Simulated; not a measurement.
# Single-point calculation, with input and output: NbW$_{15}$Se$_{32}$ (charge −1) (part 1 of 2)

- system: NbW$_{15}$Se$_{32}$ (defect cell, 48 atoms in the cell, total charge −1)
- method: DFT PBE, scalar-relativistic, plane waves, PAW, spin-polarised

The structure derives from a Materials Project entry.

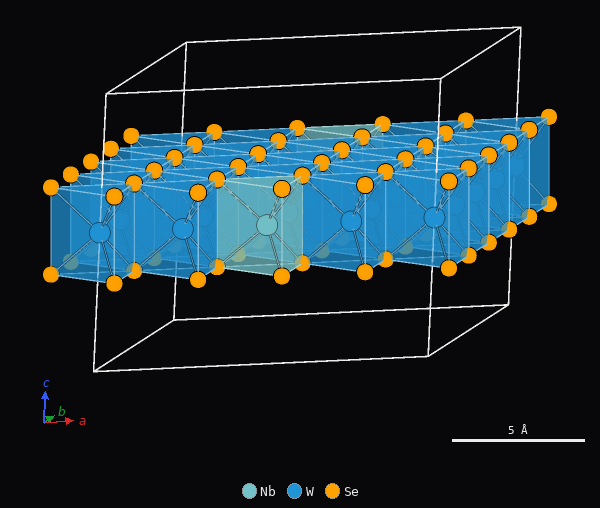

**Figure 1.** The structure (polyhedral view of the cell of the calculation, with the vacuum cut short, seen slightly off an axis; polyhedra are completed across the faces of the cell). An atom can appear more than once, as a periodic image.

## Summary

```json
{"quantity": "outcome", "value": "converged"}
{"quantity": "electrons treated", "value": "736"}
{"quantity": "free energy", "value": "−335361.6107 eV"}
{"quantity": "Fermi energy", "value": "3.012 eV"}
{"quantity": "gap on the k-point mesh", "value": "2.09 eV"}
{"quantity": "net moment of the cell", "value": "0.00 μB"}
{"quantity": "integrated absolute moment", "value": "0.00 μB"}
{"quantity": "largest force (length of the vector)", "value": "0.215 eV/Å"}
{"quantity": "hardware", "value": "8 threads of Arm Neoverse V2, 24 GiB of memory available, shared host"}
{"quantity": "wall time", "value": "3.5 min (CPU time 27 min)"}
{"quantity": "peak memory", "value": "5.8 GiB"}
```

## Remarks

Warnings of the run: some starting moments were not kept. The cell is charged and computed with a neutralising background, so its energy and pressure depend on the cell and aren't those of a real crystal. Spin–orbit coupling is left out, which matters for W.

## The input
```yaml
crystal:
  lattice:
    - [-6.635875, 11.493672, 1.0e-06]
    - [6.635876, 11.493672, 2.0e-06]
    - [1.658969, 2.873418, -16.658142]
  atoms:
    - { symbol: Nb, position: [0.50005121, 1.90833e-05, 8.07967e-05], spin: 0.1 }
    - { symbol: W, position: [0.5007135389, 0.2513260934, 4.76206e-05] }
    - { symbol: W, position: [0.7513509838, 0.0006684892, 5.13088e-05] }
    - { symbol: W, position: [9.06657e-05, -3.94216e-05, 4.1499e-05] }
    - { symbol: W, position: [-0.0002795545, 0.2501573694, 4.0475e-05] }
    - { symbol: W, position: [8.54977e-05, 0.5000449824, 5.37823e-05] }
    - { symbol: W, position: [-0.0010568457, 0.7505882432, 5.58129e-05] }
    - { symbol: W, position: [0.2480924556, 0.0006962061, 4.33285e-05] }
    - { symbol: W, position: [0.2480913855, 0.2513087239, 5.09043e-05] }
    - { symbol: W, position: [0.2506027895, 0.4989108556, 4.89044e-05] }
    - { symbol: W, position: [0.4999752262, 0.5000587012, 4.81172e-05] }
    - { symbol: W, position: [0.5006752365, 0.7480907988, 5.97547e-05] }
    - { symbol: W, position: [0.7502297863, 0.2501476593, 4.35351e-05] }
    - { symbol: W, position: [0.750212783, 0.499695956, 5.3266e-05] }
    - { symbol: W, position: [0.7513483889, 0.7481159301, 7.13631e-05] }
    - { symbol: W, position: [0.2505890109, 0.750610634, 4.25014e-05] }
    - { symbol: Se, position: [0.8341096909, 0.1087595595, 0.8994071691] }
    - { symbol: Se, position: [0.3297237925, 0.1104371029, 0.8990707746], spin: 0.2 }
    - { symbol: Se, position: [0.3336417325, 0.3579637361, 0.8995699946] }
    - { symbol: Se, position: [0.3331948728, 0.6085408124, 0.8997365619] }
    - { symbol: Se, position: [0.585214484, 0.1104334639, 0.8990712633], spin: 0.2 }
    - { symbol: Se, position: [0.5836615034, 0.3592291476, 0.8994096787] }
    - { symbol: Se, position: [0.8333728412, 0.3585158595, 0.8994295411] }
    - { symbol: Se, position: [0.8340872386, 0.6075455098, 0.8994431236] }
    - { symbol: Se, position: [0.8328668666, 0.858744654, 0.8995607969] }
    - { symbol: Se, position: [0.0823985094, 0.1087720694, 0.8993967364] }
    - { symbol: Se, position: [0.0823818422, 0.3592293732, 0.8994159443] }
    - { symbol: Se, position: [0.0834639516, 0.6085308945, 0.8997485914] }
    - { symbol: Se, position: [0.0834616738, 0.8582771178, 0.899728409] }
    - { symbol: Se, position: [0.33364603, 0.8587537068, 0.8995548299] }
    - { symbol: Se, position: [0.5836508601, 0.6075371493, 0.8994279825] }
    - { symbol: Se, position: [0.5852097473, 0.8549511446, 0.8990939709], spin: 0.2 }
    - { symbol: Se, position: [0.8341235705, 0.0584458068, 0.1006802137] }
    - { symbol: Se, position: [0.3296757938, 0.0599481773, 0.1010442712], spin: 0.2 }
    - { symbol: Se, position: [0.3336446157, 0.3077245693, 0.1005261091] }
    - { symbol: Se, position: [0.3331892718, 0.5583901581, 0.1003507576] }
    - { symbol: Se, position: [0.5852374826, 0.059956546, 0.1010429399], spin: 0.2 }
    - { symbol: Se, position: [0.5836631788, 0.3089179239, 0.1006802909] }
    - { symbol: Se, position: [0.8333817529, 0.3081951571, 0.1006572075] }
    - { symbol: Se, position: [0.8340932297, 0.5572127829, 0.100679809] }
    - { symbol: Se, position: [0.832879904, 0.8085028852, 0.1005613031] }
    - { symbol: Se, position: [0.0823984189, 0.0584510434, 0.1006764555] }
    - { symbol: Se, position: [0.0823886833, 0.3088954591, 0.1006783541] }
    - { symbol: Se, position: [0.0834753879, 0.5583679909, 0.1003612644] }
    - { symbol: Se, position: [0.0834732079, 0.8081214839, 0.1003614762] }
    - { symbol: Se, position: [0.3336255462, 0.8085115757, 0.1005396911] }
    - { symbol: Se, position: [0.5836494605, 0.5572058861, 0.1006771107] }
    - { symbol: Se, position: [0.5852108291, 0.8044242769, 0.1010597323], spin: 0.2 }
magnetization:
  spin_polarized: true
total_charge: -1
basis:
  ecutwfc: 420
  fft_grid_basis: typed
kpoints:
  mp_grid: { grid: [1, 1, 1] }
hamiltonian:
  xc: pbe
  pseudopotentials: { kind: paw }
scf:
  occupations: { method: gaussian, width: 0.05 }
output:
  forces: true
  stress: false
  eigenvalues: true
  bader: true
  write_density: true
  volumetric_format: npy
  populations: true
```

Launch command:
```bash
dft run input.yaml --threads 8 --pin off --max-ram 16384MiB --backend cpu --events-out ev --progress --plain --runs-dir out
```

## Output
```
Engine: dft, aarch64-unknown-linux-gnu
Pseudopotentials: kind: paw
Pseudopotential: Nb, paw, valence charge 13, recommended cutoff 420 eV (normal), Nb.paw
Pseudopotential: W, paw, valence charge 14, recommended cutoff 420 eV (normal), W.paw
Pseudopotential: Se, paw, valence charge 16, recommended cutoff 420 eV (normal), Se.paw
Functional definition: PBE
  parameter kappa = 0.804
  parameter beta = 0.06672455060314922
  exchange = pbe_x(kappa = kappa, mu = beta*pi^2/3)
  correlation = pbe_c(beta = beta)
Crystal: 48 atoms, lattice volume = 2541.052 Å³
Basis set: ecut = 420 eV, 49711 PW (Γ), exchange–correlation on 180×180×240 points (8 copies of the dense FFT grid, shifted against one another)
Bands: 443, of which v1, the nominal top of the filled ones, is band 368 counted from 1 (367 counted from 0)
Symmetry: 1 space group operations
Space group: P1 (ITA 1), of the structure as read, at distance tolerance 1.4e-4 Å
Magnetic group: BNS 1.1 (UNI 1), of the structure as read, at distance tolerance 1.4e-4 Å
k-points: 1
Non-local potential: Nb, projectors of the file, l = 0: 3, l = 1: 2, l = 2: 2, l = 3: 1
Non-local potential: W, projectors of the file, l = 0: 3, l = 1: 2, l = 2: 2, l = 3: 1
Non-local potential: Se, projectors of the file, l = 0: 2, l = 1: 2, l = 2: 3, l = 3: 1
PAW form: soft (Blöchl's): semilocal exchange-correlation on the pseudo side does not see the compensation charge
PAW one-centre angular grid: Nb, 590 points (default); XC on 64 Gauss nodes
PAW one-centre angular grid: W, 590 points (default); XC on 64 Gauss nodes
PAW one-centre angular grid: Se, 590 points (default); XC on 64 Gauss nodes
Initial density: superposition of atomic densities (neutral atoms scaled as one to the charged cell's electrons: chi_scale 0, normalization atom)
Starting moments: Σ|m| = 1.3 μB on 7 of 48 sites
Initial wavefunctions: pseudopotential atomic-orbital guess
Functional: x = pbe(κ = 0.804, μ = 0.2195149727645171), c = pbe(β = 0.06672455060314922)
iter 1 solved again at ethr=1.89e-3 eV; its pass at ethr=3.10e-3 eV (dr2=1.39e1 eV) is discarded
SCF iter   1: F=—  HF=-335361.746920 eV  |F-HF|=—  |Δ(HF+E_count)|=         —  Δρ=1.09e-2 (↑1.09e-2 ↓1.09e-2)  dr2=1.41e1  dr2_m=3.29e-2  M=0.000 μB ∫|m|=0.137 μB  β_m=0.30  ethr=1.89e-3  ⟨swp⟩=1.0  Hψ=4398  notcnv=0
Mixer restart at iter 1: flushing history
preconditioner: auto → Resta (q_TF=auto, 2.219 Å⁻¹)  ε∞=3.1  [insulator: Δε(μ)=2.076 eV  Ē_g=8.727 eV  σ=0.050 eV  W_gap=1.00  n_scr=468 (ndim 8)  ℏωp=12.5 eV  f_vac=0.592  D(μ)=0.00/eV (n_scr^D=0)  ε∞_Penn≈3.1  vacuum switching on, ρ_ref=5.5e-3 e/Å³]
spin=Collinear: Resta preconditioning applied to the charge; magnetization (m = ρ↑ − ρ↓) channel mixes plain (no charge-response kernel on spin).
SCF iter   2: F=—  HF=-335360.753798 eV  |F-HF|=—  |Δ(HF+E_count)|=   9.93e-1  Δρ=7.57e-3 (↑7.48e-3 ↓7.57e-3)  dr2=5.97e0  dr2_m=1.68e-2  M=0.000 μB ∫|m|=0.103 μB  β_m=0.55  ethr=1.89e-3  ⟨swp⟩=2.0  Hψ=1036  notcnv=0
SCF iter   3: F=—  HF=-335361.795389 eV  |F-HF|=—  |Δ(HF+E_count)|=    1.04e0  Δρ=3.36e-3 (↑3.31e-3 ↓3.36e-3)  dr2=3.53e0  dr2_m=8.50e-4  M=0.000 μB ∫|m|=0.033 μB  β_m=0.47  ethr=8.12e-4  ⟨swp⟩=3.0  Hψ=1892  notcnv=0
SCF iter   4: F=—  HF=-335361.591289 eV  |F-HF|=—  |Δ(HF+E_count)|=   2.04e-1  Δρ=1.42e-3 (↑1.39e-3 ↓1.42e-3)  dr2=4.06e-1  dr2_m=1.82e-4  M=0.000 μB ∫|m|=0.018 μB  β_m=0.51  ethr=4.80e-4  ⟨swp⟩=3.0  Hψ=1200  notcnv=0  defer=128
SCF iter   5: F=—  HF=-335361.607892 eV  |F-HF|=—  |Δ(HF+E_count)|=   1.66e-2  Δρ=5.33e-4 (↑5.26e-4 ↓5.33e-4)  dr2=4.21e-2  dr2_m=1.88e-5  M=0.000 μB ∫|m|=0.009 μB  β_m=0.55  ethr=5.51e-5  ⟨swp⟩=2.0  Hψ=1130  notcnv=0  defer=128
SCF iter   6: F=—  HF=-335361.608219 eV  |F-HF|=—  |Δ(HF+E_count)|=   3.27e-4  Δρ=2.18e-4 (↑2.15e-4 ↓2.18e-4)  dr2=8.83e-3  dr2_m=1.01e-6  M=0.000 μB ∫|m|=0.004 μB  β_m=0.54  ethr=5.72e-6  ⟨swp⟩=2.0  Hψ=1164  notcnv=0  defer=128
SCF iter   7: F=—  HF=-335361.609015 eV  |F-HF|=—  |Δ(HF+E_count)|=   7.96e-4  Δρ=1.05e-4 (↑1.05e-4 ↓1.04e-4)  dr2=1.64e-3  dr2_m=5.23e-7  M=0.000 μB ∫|m|=0.002 μB  β_m=0.62  ethr=1.20e-6  ⟨swp⟩=2.0  Hψ=1180  notcnv=0  defer=128
SCF iter   8: F=—  HF=-335361.610678 eV  |F-HF|=—  |Δ(HF+E_count)|=   1.66e-3  Δρ=6.72e-5 (↑6.72e-5 ↓6.70e-5)  dr2=1.59e-3  dr2_m=5.90e-8  M=0.000 μB ∫|m|=0.001 μB  β_m=0.51  ethr=2.23e-7  ⟨swp⟩=2.0  Hψ=1110  notcnv=0  defer=128
SCF iter   9: F=—  HF=-335361.610678 eV  |F-HF|=—  |Δ(HF+E_count)|=   4.43e-7  Δρ=2.20e-5 (↑2.20e-5 ↓2.20e-5)  dr2=1.05e-4  dr2_m=1.33e-8  M=0.000 μB ∫|m|=0.001 μB  β_m=0.60  ethr=2.16e-7  ⟨swp⟩=2.0  Hψ=1042  notcnv=0  defer=128
SCF iter  10: F=—  HF=-335361.610704 eV  |F-HF|=—  |Δ(HF+E_count)|=   2.60e-5  Δρ=1.02e-5 (↑1.02e-5 ↓1.01e-5)  dr2=2.32e-5  dr2_m=4.12e-9  M=0.000 μB ∫|m|=0.000 μB  β_m=0.63  ethr=1.42e-8  ⟨swp⟩=2.0  Hψ=1592  notcnv=0  defer=128
SCF iter  11: F=—  HF=-335361.610711 eV  |F-HF|=—  |Δ(HF+E_count)|=   6.78e-6  Δρ=1.04e-5 (↑1.04e-5 ↓1.04e-5)  dr2=4.11e-5  dr2_m=9.05e-10  M=0.000 μB ∫|m|=0.000 μB  β_m=0.63  ethr=3.15e-9  ⟨swp⟩=2.0  Hψ=1110  notcnv=0  defer=128
SCF iter  12: F=—  HF=-335361.610709 eV  |F-HF|=—  |Δ(HF+E_count)|=   1.88e-6  Δρ=3.59e-6 (↑3.46e-6 ↓3.59e-6)  dr2=2.93e-6  dr2_m=3.97e-10  M=0.000 μB ∫|m|=0.000 μB  β_m=0.62  ethr=3.15e-9  ⟨swp⟩=2.0  Hψ=1096  notcnv=0  defer=128
SCF iter  13: F=—  HF=-335361.610711 eV  |F-HF|=—  |Δ(HF+E_count)|=   1.55e-6  Δρ=2.69e-6 (↑2.69e-6 ↓2.60e-6)  dr2=3.35e-6  dr2_m=1.02e-10  M=0.000 μB ∫|m|=0.000 μB  β_m=0.62  ethr=3.99e-10  ⟨swp⟩=2.0  Hψ=1134  notcnv=0  defer=128
SCF iter  14: F=—  HF=-335361.610711 eV  |F-HF|=—  |Δ(HF+E_count)|=   1.84e-7  Δρ=7.40e-7 (↑7.31e-7 ↓7.40e-7)  dr2=1.70e-7  dr2_m=4.26e-11  M=0.000 μB ∫|m|=0.000 μB  β_m=0.61  ethr=3.99e-10  ⟨swp⟩=2.0  Hψ=1032  notcnv=0  defer=128
SCF iter  15: F=-335361.610711 eV  HF=-335361.610711 eV  |F-HF|=9.58e-8  |Δ(HF+E_count)|=   1.43e-8  Δρ=5.46e-7 (↑5.46e-7 ↓5.35e-7)  dr2=8.92e-8  dr2_m=1.40e-11  M=0.000 μB ∫|m|=0.000 μB  ethr=1.36e-11  ⟨swp⟩=10.0  Hψ=4357  notcnv=0
SCF 1 converged in 15 iterations: F = -335361.610711 eV  dr2 = 8.92e-8
  greatest PAW one-centre occupation: 1.000 electrons in one spin orbital (limit 2), on the Se atom at site 41 (counted from 0), in its partial waves of l = 2
```

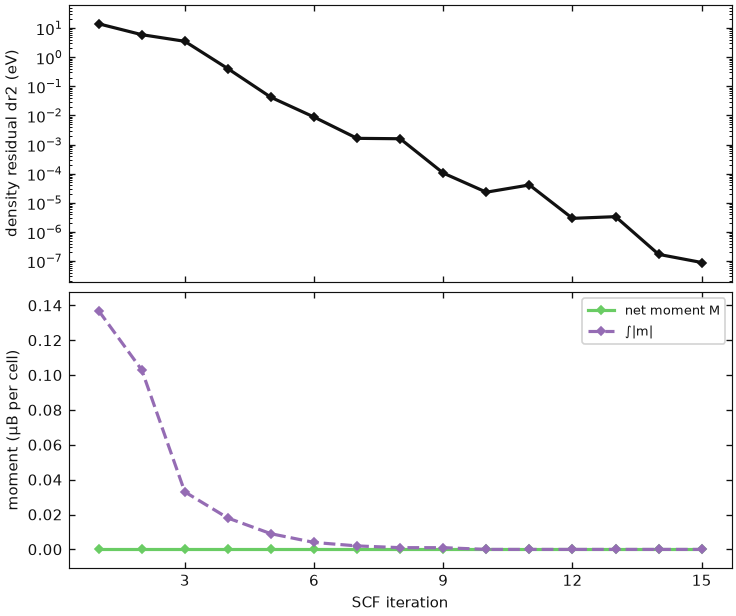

**Figure 2.** Convergence of the self-consistent field: density residual dr2 and magnetic moment against the SCF iteration. The residual falls almost steadily, with no more than small rises. The net moment stays at 0.0 μB per cell, and ∫|m| falls to zero.

```
iteration 15: the least curvature of the free energy that was read at this close is 0.536 (0.629 in the run's own bands): not negative
WARN: the starting moments were not kept: the SCF closed with an absolute magnetisation of 2.8e-5 μB, where they sum to 1.3 μB in size (7 sites). That is at most 0.1 of that sum. Measured as dr2_m measures the in/out step, that magnetisation stands 7.6e-12 eV from none, at or under the dr2_threshold of 1.0e-7 eV: it is no larger than a step whose dr2_m would equal this threshold. The system may hold no moment; this SCF shows only that its start led to no more than that. To try another start: raise the starting moments (crystal.atoms[].spin, magnetization.per_species, magnetization.initial_magnetization, or on a non-collinear deck that types none of these the spinor_matrix: blocks that start its atoms; where the total moment is fixed, keep their sum and leave initial_magnetization as it is; typed ones take the place of any that the run laid by itself, positive ones on a crystal's lanthanoids without a Hubbard term where scf.initial_density.shell_occupations: [] is typed) or, if the notice of its spin-set hold's release reads "site moments contracting" or "site moments show no strong build", lengthen the hold (scf.mixing.spin_hold: { on: { confirm: 4 } }). Each may lead to a state that holds a moment. A second SCF, from the converged charge density, with the starting moments and any scf.initial_density.shell_occupations laid on it anew, would have followed, and was not run: the deck does not ask for one (magnetization.retry_lost_moments is false, the default). To let it run, set magnetization.retry_lost_moments: true and run the deck again, where that key's refused combinations let it; where memory then withholds it, that run's warning says so.
SCF converged after 15 iterations
Magnetization: 0.0000 μB (368.0000 up, 368.0000 down)
Absolute magnetization: 0.0000 μB (∫|ρ↑−ρ↓|, with the PAW one-centre terms)
Spin contamination: 0.0000 ħ² per cell (⟨S²⟩ above its minimum at these occupations)
```
